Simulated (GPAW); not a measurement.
# Bands by layer and vacuum level of the (001) face of hcp Mg (5-atom slab), part 2 of 2

Aim: the bands that angle-resolved photoemission would see on the (001) face of hcp Mg (5-atom slab), and the vacuum level.

From the literature, measured:
- Work function, clean Mg(0001) work function: 3.84 eV (clean Mg surface, quoted literature value; literature value quoted for comparison; surface orientation of the measured sample not stated explicitly). Quoted in “O adsorption and incipient oxidation of the Mg(0001) surface”, 2003, arxiv:cond-mat/0307038.
- Relaxation, expansion of first interlayer distance relative to bulk spacing: 1.7 % (clean Mg(0001), quoted literature value; literature value quoted for comparison; temperature not stated). Quoted in “O adsorption and incipient oxidation of the Mg(0001) surface”, 2003, arxiv:cond-mat/0307038.

GPAW 26.7.0; DFT, PBEsol, PAW datasets of GPAW, plane waves, scalar-relativistic.

So far, work function, upper face (eV): step 2 (relaxation) 3.81.

## (3) Bands by layer

This is the main run. States are solved along the surface zone's path and weighed by where they lie along the normal, since photoemission sees the top layers.

Contents of run.py:

```python
import json
import numpy as np
from ase import Atoms
from ase.parallel import paropen
from gpaw import GPAW, PW, FermiDirac, Mixer, MixerDif, setup_paths

setup_paths.insert(0, '.')
atoms = Atoms(['Mg', 'Mg', 'Mg', 'Mg', 'Mg'],
              cell=[[3.209, 0.0, 0.0], [1.6045, 2.779076, 0.0], [0.0, 0.0, 24.422832]],
              scaled_positions=[[0.0, 0.0, 0.713526], [0.666667, 0.666667, 0.606099], [0.0, 0.0, 0.5], [0.666667, 0.666667, 0.393901], [0.0, 0.0, 0.286474]],
              pbc=(True, True, True))
params = dict(mode=PW(420),
              xc='PBEsol',
              kpts={'size': (12, 12, 1), 'gamma': True},
              occupations=FermiDirac(0.05),
              nbands=-8,
              maxiter=200,
              txt='gs.txt',
              mixer=Mixer(0.05, 8, 80))
atoms.calc = calc = GPAW(**params)
atoms.get_potential_energy()
ef = calc.get_fermi_level()
nk, ns = len(calc.get_ibz_k_points()), calc.get_number_of_spins()
out = dict(free=atoms.get_potential_energy(force_consistent=True), ef=ef, nel=calc.get_number_of_electrons(), cell=atoms.cell[:], frac=atoms.get_scaled_positions(wrap=False),
           eig=[[calc.get_eigenvalues(k, s) for k in range(nk)] for s in range(ns)], forces=atoms.get_forces(apply_constraint=False))
out['v'] = calc.get_electrostatic_potential().mean(axis=(0, 1))
out['site_potential'] = calc.get_atomic_electrostatic_potentials()
dos = calc.dos(shift_fermi_level=False)
e = ef + np.arange(-30, 12, 0.05)
out['e'], out['dos'] = e - ef, dos.raw_dos(e, width=0.15)
kpts = [[-0.333333, 0.333333, 0.0], [-0.366667, 0.316667, 0.0], [-0.4, 0.3, 0.0], [-0.433333, 0.283333, 0.0], ..., [-0.35, 0.3, 0.0]]  # list cut here
bands = calc.fixed_density(kpts=kpts, symmetry='off', txt='bands.txt', convergence={'bands': -2})
out['band_e'] = [[bands.get_eigenvalues(k, s) for k in range(len(kpts))] for s in range(ns)]
bands.write('bands.gpw', mode='all')
with paropen('out.json', 'w') as f:
    json.dump(out, f, default=lambda a: a.tolist())
```

Run with:

```sh
$ gpaw-setup -f PBEsol Mg > setup.log
$ OMP_NUM_THREADS=1 mpirun -n 2 gpaw python run.py > run.log
```

Numbers of over 12 decimals in the logs are rounded to 6 here.

The program printed:

```text
__  _  _
 | _ |_)|_||  |
 |__||  | ||/\| - 26.7.0

units:  Angstrom and eV
cores:  2
OpenMP: True

Versions:

Paths:
        _gpaw.cpython-312-x86_64-linux-gnu.so

Git-hashes:

OMP_NUM_THREADS: 1

Environment variables:
  GPAW_CPUPY:          False
  GPAW_DEBUG:          False
  GPAW_MPI_BACKEND:    cgpaw
  GPAW_MPI_OPTIONS:    None
  GPAW_NO_C_EXTENSION: False
  GPAW_NO_GPU_MPI:     False
  GPAW_TRACE:          False
  GPAW_USE_GPUS:       False

Input parameters:
  mode=PW(ecut=420.0),
  kpts=MonkhorstPack(size=(12, 12, 1), gamma=True),
  maxiter=200,
  mixer=Pulay(name='pulay', nmaxold=8, beta=0.05, weight=80, sigma=0.015, g_ss=None),
  nbands=-8,
  occupations=Occupations(name='fermi-dirac', width=0.05, fixmagmom=False),
  xc=XC(name='PBEsol')

Diagonalizing LCAO Hamiltonian
Converting LCAO to pw mode

       Mg

                 Mg

       Mg

                 Mg

       Mg

Atoms  # Å, Bohr magnetons
|   | symbol |        x |        y |         z |    initial magnetic moments |
|---|--------|----------|----------|-----------|-----------------------------|
| 0 |     Mg | 0.000000 | 0.000000 | 17.426326 | ( 0.0000,  0.0000,  0.0000) |
| 1 |     Mg | 3.209002 | 1.852718 | 14.802654 | ( 0.0000,  0.0000,  0.0000) |
| 2 |     Mg | 0.000000 | 0.000000 | 12.211416 | ( 0.0000,  0.0000,  0.0000) |
| 3 |     Mg | 3.209002 | 1.852718 |  9.620178 | ( 0.0000,  0.0000,  0.0000) |
| 4 |     Mg | 0.000000 | 0.000000 |  6.996506 | ( 0.0000,  0.0000,  0.0000) |

Unit cell  # Å
| periodic |        x |        y |         z |   lengths |    angles |
|----------|----------|----------|-----------|-----------|-----------|
|      yes | 3.209000 | 0.000000 |  0.000000 |  3.209000 | 90.000000 |
|      yes | 1.604500 | 2.779076 |  0.000000 |  3.209000 | 90.000000 |
|      yes | 0.000000 | 0.000000 | 24.422832 | 24.422832 | 60.000004 |

Number of symmetries: 2
Symmetry operations  # r_c * U_cc + t_c -> r_c
|   | kind |            matrix            |
|---|------|------------------------------|
| 0 |  E   |  1, 0, 0,  0, 1, 0,  0, 0, 1 |
| 1 |  σ   |  1, 0, 0,  0, 1, 0,  0, 0,-1 |

BZ-sampling:
  Number of BZ points: 144
  Number of IBZ points: 74

  Monkhorst-Pack size: [12, 12, 1]
  Monkhorst-Pack shift: [0.041667, 0.041667, 0.0]

K-points  # in reciprocal-cell coordinates
|     |                                coordinates |     weight |
|-----|--------------------------------------------|------------|
|   0 | ( -0.00000000,  -0.00000000,   0.00000000) | 0.00694444 |
|   1 | ( -0.00000000,   0.08333333,   0.00000000) | 0.01388889 |
|   2 | ( -0.00000000,   0.16666667,   0.00000000) | 0.01388889 |
|   3 | ( -0.00000000,   0.25000000,   0.00000000) | 0.01388889 |
|   4 | ( -0.00000000,   0.33333333,   0.00000000) | 0.01388889 |
|   5 | ( -0.00000000,   0.41666667,   0.00000000) | 0.01388889 |
|   6 | ( -0.00000000,   0.50000000,   0.00000000) | 0.00694444 |
|   7 | (  0.08333333,  -0.41666667,   0.00000000) | 0.01388889 |
|   8 | (  0.08333333,  -0.33333333,   0.00000000) | 0.01388889 |
|   9 | (  0.08333333,  -0.25000000,   0.00000000) | 0.01388889 |
| ... |                                            |            |
|  73 | (  0.50000000,   0.50000000,   0.00000000) | 0.00694444 |

Plane wave coefficients: 4317
Cutoff: 420.0 eV

Spin-components: 1 (collinear spins)
Bands:           33
Projectors:      25
Spin-degeneracy: 2
Datatype:        complex128

  Storage: CPU
  Wave functions: 168_673_824 bytes (84_336_912 per core)
  Projectors: 97_115_232 bytes (48_557_616 per core)

Parallelization:
  kpt:    2
  domain: 1
  band:   1

Density:
  Valence electrons: 50.0
  Components: 1
  Grid points: [ 16  16 120]
  Charge: 0.0  # |e|

Potential:
  Grid points: [ 16  16 120]

species:
  Mg:
    name:    Magnesium
    Z:       12.0
    valence: 10
    core:    2
    charge:  0.0  # [|e|]
    compensation charges:
      type: gauss
      rc: 0.33  # [Å]
      lmax: 2
    cutoffs:
      filter: 1.86  # [Å]
      core: 0.54  # [Å]
    projectors
    | kind |    occ | energy [eV] | rcut [Å] |
    |------|--------|-------------|----------|
    |   2s |  2.000 |     -79.588 |    1.090 |
    |   3s |  2.000 |      -4.679 |    1.090 |
    |   2p |  6.000 |     -46.550 |    1.085 |
    |   3p |  0.000 |      -1.306 |    1.085 |
    |    d |        |       0.000 |    1.037 |

    Using partial waves for Mg as LCAO basis

Reference energy: -27188.426657  # eV

eigensolver:
  PPCG
  Converge bands: occupied
  niter=2

density mixing:
  Pulay-Mixer
  Linear mixing parameters: 0.05
  Old densities: 8
  Fourier metric: weight=80, sigma=0.015

occupation numbers:
  Fermi-Dirac:
    width: 0.0500  # eV

poisson solver:
  ecut: 3360.0  # eV

xc functional:
  name: PBEsol with 2 nearest neighbor stencil

Initialization done in: 7.125 s

convergence criteria:
- Maximum [total energy] change in last 3 cyles: 0.0005 eV / valence electron
- Maximum integral of absolute [dens]ity change: 0.0001 electrons / valence electron
- Maximum integral of absolute [eigenst]ate change: 4e-08 eV^2 / valence electron
maximum number of iterations: 200

SCF iterations
|iter     |     time |      energy | eigst |  dens |
|---------|----------|-------------|-------|-------|
|iter:   1|          |   -8.390190 | -0.07 |       |
|iter:   2|          |   -8.342597 | -1.80 | -1.51 |
|iter:   3|          |   -8.329447 | -2.74 | -1.56 |
|iter:   4|          |   -8.300204 | -2.69 | -1.59 |
|iter:   5|          |   -8.296136 | -2.60 | -1.79 |
|iter:   6|          |   -8.293826c| -3.27 | -2.31 |
|iter:   7|          |   -8.291905c| -4.04 | -2.54 |
|iter:   8|          |   -8.291846c| -4.79 | -3.08 |
|iter:   9|          |   -8.291774c| -5.03 | -3.26 |
|iter:  10|          |   -8.291728c| -5.77 | -3.74 |
|iter:  11|          |   -8.291728c| -6.79 | -4.13c|
|iter:  12|          |   -8.291726c| -7.11 | -4.29c|
|iter:  13|          |   -8.291726c| -7.82c| -5.13c|

Converged in 13 steps
SCF loop duration: 103.746 s (7.980 s/step)
Energy contributions relative to reference atoms: (reference = -27188.426657)

Energy contributions:
  Kinetic:          -9.789015
  Coulomb:          14.910170
  Zero:             -0.197372
  External:          0.000000
  Xc:              -13.203598
  Entropy:          -0.023823
  Spinorbit:         0.000000
  ----------------------------
  Free energy:      -8.303637
  Extrapolated:     -8.291726

dipole moment: (-17.606063, -10.164867, 0.000000)  # |e|*Ang

Fermi level: 0.120
Eigenvalues  # (at kpt = [-0.000, -0.000, 0.000])
| band index |      eig [eV] | occ [0-2] |
|------------|---------------|-----------|
|          0 |       -75.914 |     2.000 |
|        ... |               |           |
|         18 |       -42.563 |     2.000 |
|         19 |       -42.563 |     2.000 |
|         20 |        -6.548 |     2.000 |
|         21 |        -6.010 |     2.000 |
|         22 |        -5.128 |     2.000 |
|         23 |        -3.936 |     2.000 |
|         24 |        -2.404 |     2.000 |
|         25 |        -0.979 |     2.000 |
|         26 |         0.931 |     0.000 |
|         27 |         2.531 |     0.000 |
|         28 |         3.442 |     0.000 |
|         29 |         4.570 |     0.000 |
|         30 |         4.682 |     0.000 |
|         31 |         6.866 |     0.000 |
|         32 |        11.596 |     0.000 |

No gap
No difference between direct/indirect transitions

Forces  # eV/Ang
|        x |        y |        z |
|----------|----------|----------|
|  0.00000 |  0.00000 | -0.00494 |  # Mg   0
| -0.00001 | -0.00000 | -0.02201 |  # Mg   1
|  0.00000 |  0.00000 |  0.00000 |  # Mg   2
| -0.00001 | -0.00000 |  0.02201 |  # Mg   3
|  0.00000 |  0.00000 |  0.00494 |  # Mg   4

Force computation time: 0.544  # s

timing:  # [seconds]
  Total:  174.568  # ━━━━━━━━━━━━━━━━━━━━━━━━━━━━━━━━━━━━━━━━━━━━━━━━━━━━━━━━
  Init:     6.639  # ━━
  SCF:    103.746  # ━━━━━━━━━━━━━━━━━━━━━━━━━━━━━━━━━╸
  Forces:   0.544  #

Max RSS: 425.438  # MiB
```

It took 2.9 min on 2 MPI ranks of Intel Xeon at 2.80GHz (Skylake/Cascade Lake), shared host.

This step gave:

```yaml
fermi_energy: 0.1203 eV
work_function_upper_face: 3.810 eV
work_function_lower_face: 3.810 eV
dos_at_the_fermi_level: 2.882 states/eV/cell
```

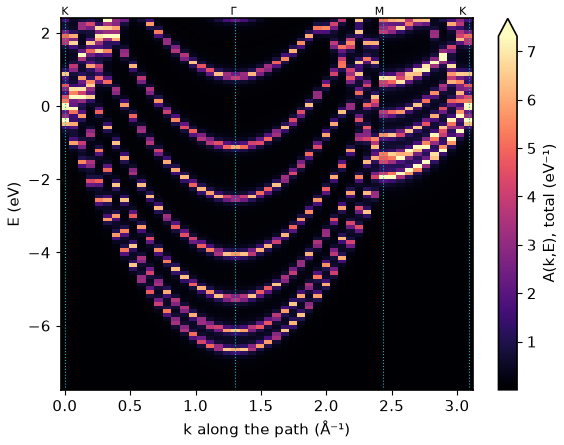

A(k,E), total over k along the path and E. Zero: Fermi level.

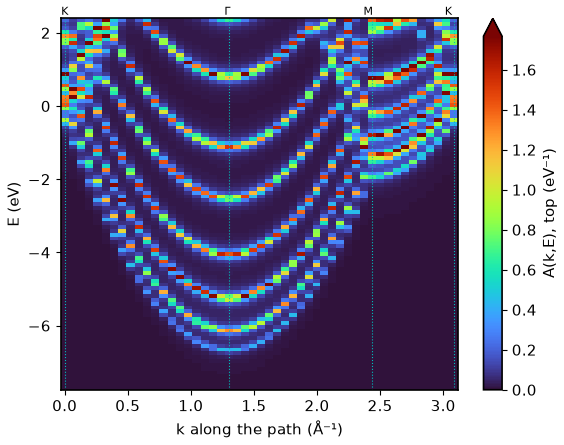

A(k,E), top over k along the path and E. Zero: Fermi level.

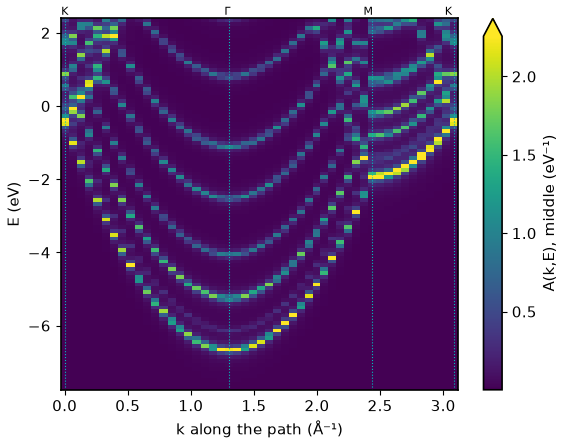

A(k,E), middle over k along the path and E. Zero: Fermi level.

Peaks of A(k,E) at the labelled points: for each region the eleven nearest the zero at most, each over 6 % of that point's highest, and the highest may be left out; weight and spread sum the levels within three half widths or 0.3 eV, so near peaks share levels. Peaks of the spectral function, the first 40 of 73 rows:

| point | weight on | E (eV) | A (1/eV) | weight near the peak | rms spread of levels (eV) |
| --- | --- | --- | --- | --- | --- |
| K | total | -0.42 | 16.72 | 3 | 0.02 |
| K | total | -0.04 | 8.086 | 3 | 0.102 |
| K | total | 0.06 | 8.441 | 3 | 0.102 |
| K | total | 0.2 | 7.698 | 3 | 0.102 |
| K | total | 0.52 | 6.77 | 1 | 0 |
| K | total | 0.86 | 6.508 | 1 | 0 |
| K | total | 1.76 | 6.845 | 2 | 0.097 |
| K | total | 1.96 | 6.804 | 2 | 0.097 |
| K | top | -0.42 | 1.084 | 0.188 | 0.02 |
| K | top | -0.04 | 0.982 | 0.636 | 0.094 |
| K | top | 0.06 | 1.71 | 0.636 | 0.094 |
| K | top | 0.2 | 2.334 | 0.636 | 0.094 |
| K | top | 0.52 | 2.106 | 0.317 | 0 |
| K | top | 0.86 | 1.864 | 0.288 | 0 |
| K | top | 1.76 | 1.525 | 0.479 | 0.097 |
| K | top | 1.96 | 1.728 | 0.479 | 0.097 |
| K | middle | -0.4 | 6.282 | 1.16 | 0.021 |
| K | middle | -0.04 | 0.685 | 0.134 | 0.089 |
| K | middle | 0.52 | 1.337 | 0.201 | 0 |
| K | middle | 0.86 | 1.862 | 0.291 | 0 |
| K | middle | 1.76 | 2.05 | 0.426 | 0.086 |
| K | middle | 1.96 | 0.867 | 0.426 | 0.086 |
| Γ | total | -6.66 | 6.272 | 1 | 0 |
| Γ | total | -6.12 | 6.206 | 1 | 0 |
| Γ | total | -5.24 | 6.222 | 1 | 0 |
| Γ | total | -4.06 | 6.358 | 1 | 0 |
| Γ | total | -2.52 | 6.336 | 1 | 0 |
| Γ | total | -1.1 | 6.381 | 1 | 0 |
| Γ | total | 0.82 | 6.176 | 1 | 0 |
| Γ | total | 2.42 | 6.196 | 1 | 0 |
| Γ | top | -6.66 | 0.441 | 0.069 | 0 |
| Γ | top | -6.12 | 1.257 | 0.203 | 0 |
| Γ | top | -5.24 | 1.714 | 0.276 | 0 |
| Γ | top | -4.06 | 1.591 | 0.25 | 0 |
| Γ | top | -2.52 | 1.497 | 0.236 | 0 |
| Γ | top | -1.1 | 1.629 | 0.255 | 0 |
| Γ | top | 0.82 | 1.752 | 0.284 | 0 |
| Γ | top | 2.42 | 1.927 | 0.312 | 0 |
| Γ | middle | -6.66 | 2.318 | 0.373 | 0 |
| Γ | middle | -6.14 | 0.307 | 0.046 | 0 |

The planar mean, electrostatic potential oscillates, so the rows of the table below give means over windows of 2.54 Å about each position, cut where the curve ends. Its maxima inside the range that stand out by 2 % of the span (Å: eV): 8.3: 1.05, 10.9: 1.00, 13.5: 1.00, 16.1: 1.05. Its minima: 7.0: -9.95, 9.7: -9.84, 12.2: -9.87, 14.8: -9.84, 17.4: -9.95.

From the Fermi level. The planar mean, electrostatic potential by z; means over each step:

| z (Å) | planar mean, electrostatic potential (eV) |
| --- | --- |
| 1.27 | 3.81 |
| 3.81 | 3.72 |
| 6.35 | -2.79 |
| 8.89 | -3.39 |
| 11.43 | -3.41 |
| 13.97 | -3.41 |
| 16.51 | -3.33 |
| 19.05 | 1.50 |
| 21.59 | 3.80 |
| 24.13 | 3.81 |

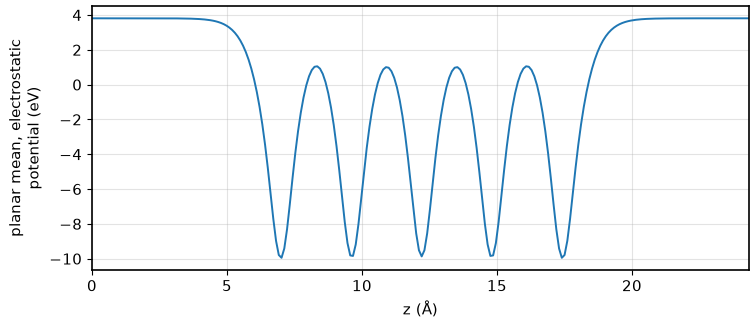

Planar mean, electrostatic potential against z.

The DOS has structure finer than the step of the table below, so its rows give means over 0.5 eV, whole bins alone (the curve runs from -7.95 to 2.25 eV). Peaks (eV: height): -3.55: 1.99, -2.45: 2.79, -1.55: 2.82, -0.45: 2.94, 0.05: 3.12, 1.25: 3.42, 1.55: 3.49.

The DOS by E, zero at the Fermi level; means over each step:

| E (eV) | DOS (states/eV/cell) |
| --- | --- |
| -7.5 | 0 |
| -7.0 | 0.0113 |
| -6.5 | 0.302 |
| -6.0 | 0.627 |
| -5.5 | 0.751 |
| -5.0 | 1.23 |
| -4.5 | 1.09 |
| -4.0 | 1.32 |
| -3.5 | 1.60 |
| -3.0 | 1.46 |
| -2.5 | 2.02 |
| -2.0 | 1.58 |
| -1.5 | 2.41 |
| -1.0 | 2.04 |
| -0.5 | 2.48 |
| 0.0 | 2.46 |
| 0.5 | 1.71 |
| 1.0 | 2.97 |
| 1.5 | 3.00 |
| 2.0 | 2.39 |

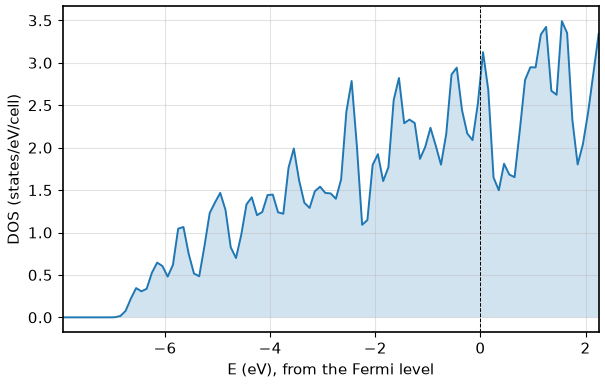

DOS, plotted against E.

Electrostatic potential energy averaged over the atom's compensation charge by atom:

| atom | electrostatic potential energy averaged over the atom's compensation charge (eV) |
| --- | --- |
| Mg1 | -56.3 |
| Mg2 | -56.1 |
| Mg3 | -56.0 |
| Mg4 | -56.1 |
| Mg5 | -56.3 |

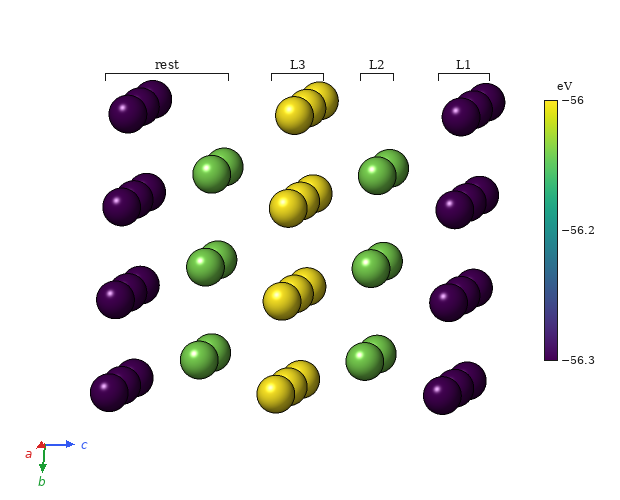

Atoms coloured by electrostatic potential energy averaged over the atom's compensation charge. 2×3×1 cells are drawn. Some periodic images of atoms are drawn too.

States with weight above 0.08 nearest the zero at K of the zone, within the window kept, -6.7 to 2.4 eV (levels that the program groups as degenerate share a row):

| E (eV) | weight, total | weight, top | weight, middle |
| --- | --- | --- | --- |
| -0.42 | 1.00 | 0.06 | 0.24 |
| -0.42 | 1.00 | 0.07 | 0.37 |
| -0.38 | 1.00 | 0.06 | 0.55 |
| -0.05 | 1.00 | 0.10 | 0.08 |
| 0.07 | 1.00 | 0.21 | 0.04 |
| 0.20 | 1.00 | 0.33 | 0.02 |
| 0.53 | 1.00 | 0.32 | 0.20 |
| 0.87 | 1.00 | 0.29 | 0.29 |
| 1.76 | 1.00 | 0.22 | 0.31 |
| 1.96 | 1.00 | 0.26 | 0.11 |

States with weight above 0.08 nearest the zero at Γ of the zone, within the window kept, -6.7 to 2.4 eV (levels that the program groups as degenerate share a row):

| E (eV) | weight, total | weight, top | weight, middle |
| --- | --- | --- | --- |
| -6.67 | 1.00 | 0.07 | 0.37 |
| -6.13 | 1.00 | 0.20 | 0.05 |
| -5.25 | 1.00 | 0.28 | 0.28 |
| -4.06 | 1.00 | 0.25 | 0.15 |
| -2.52 | 1.00 | 0.24 | 0.17 |
| -1.10 | 1.00 | 0.26 | 0.17 |
| 0.81 | 1.00 | 0.28 | 0.14 |
| 2.41 | 1.00 | 0.31 | 0.12 |

States with weight above 0.08 nearest the zero at M of the zone, within the window kept, -6.7 to 2.4 eV (levels that the program groups as degenerate share a row):

| E (eV) | weight, total | weight, top | weight, middle |
| --- | --- | --- | --- |
| -1.94 | 1.00 | 0.06 | 0.31 |
| -1.91 | 1.00 | 0.07 | 0.45 |
| -1.48 | 1.00 | 0.15 | 0.06 |
| -1.35 | 1.00 | 0.27 | 0.03 |
| -0.82 | 1.00 | 0.30 | 0.25 |
| -0.21 | 1.00 | 0.25 | 0.30 |
| 0.61 | 1.00 | 0.22 | 0.16 |
| 0.77 | 1.00 | 0.26 | 0.17 |
| 2.07 | 1.00 | 0.23 | 0.19 |
| 2.31 | 1.00 | 0.27 | 0.14 |

The largest force component on a free atom is 0.022 eV/Å, so the atoms are at rest for these settings too.

## (4) Results

```yaml
work_function: 3.81 eV
```

**Reading.** The Fermi level of the (001) face of hcp Mg (5-atom slab) lies 3.81 eV below the vacuum. No level with weight over 0.3 between −3.0 and 2.4 eV at the labelled points has over 36 % of its weight in the top region and under 6 % in the middle, the test used here for a surface state; levels near these limits can still be surface states of a thicker slab. Against experiment, the work function is 3.81 eV here and 3.84 eV measured (quoted in “O adsorption and incipient oxidation of the Mg(0001) surface”, 2003, arxiv:cond-mat/0307038), alike to 0.05 eV. Small or evenly spaced maxima in the DOS and spectra can be ripples of the k-mesh or the slab's few quantum-well levels. The slab's own atoms span 10.4 Å, so bulk bands appear as a few quantum-well levels, and states of the two faces can mix.

[Logs are printed without paths, hosts, clocks, repeated set-up lines and the standing remarks that a program may print on its own settings, such as how far it seeks lower states.]

[Hosts, paths, dates, database ids (printed as entryN), source tags and the programs' standing remarks are cut or masked in the printed files.]

[Maps of the electrostatic potential energy from the unnamed code leave out the sawtooth potential of an applied field or a dipole correction, so their vacuum need not be flat; work functions include it.]
